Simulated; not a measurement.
# Neighbours in FeW₂B₂, shell by shell

FeW₂B₂, orthorhombic, space group Immm (No. 71), a = 3.145 Å, b = 4.544 Å and c = 7.073 Å. This is the relaxed structure, by PBEsol.

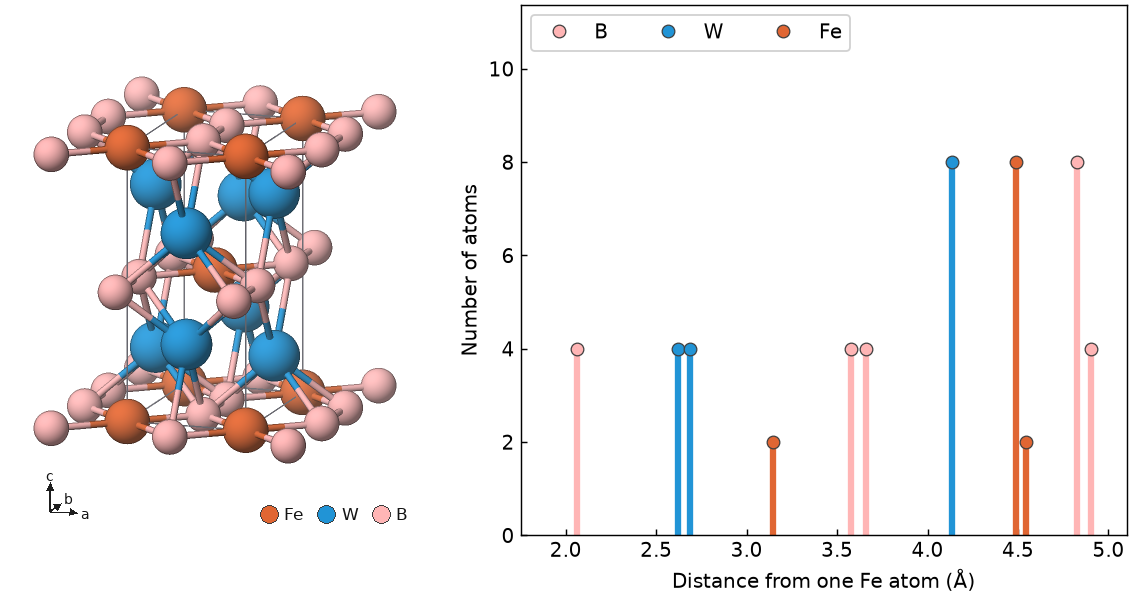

Counting outward from one Fe, the atoms come in shells: 4 B at 2.06 Å, 4 W at 2.62 Å, 4 W at 2.69 Å and 2 Fe at 3.14 Å. A pair distribution function has its peaks at these distances, each broadened by the atoms' motion. The nearest other Fe atoms lie 3.14 Å away, 1.53 times as far as the first shell.

| distance (Å) | element | atoms |
| --- | --- | --- |
| 2.061 | B | 4 |
| 2.624 | W | 4 |
| 2.688 | W | 4 |
| 3.145 | Fe | 2 |
| 3.576 | B | 4 |
| 3.659 | B | 4 |
| 4.137 | W | 8 |
| 4.488 | Fe | 8 |
| 4.544 | Fe | 2 |
| 4.825 | B | 8 |
| 4.902 | B | 4 |

The structure is taken as given: this run doesn't tell whether it is the form that the compound takes at room conditions.

Run time: 3.1 min on 8 threads of Intel Xeon at 2.70GHz, shared host (cell relaxation, PBEsol, spin-orbit, FeB2W2, 5 atoms, k-mesh 12×12×12, cutoff 420 eV).
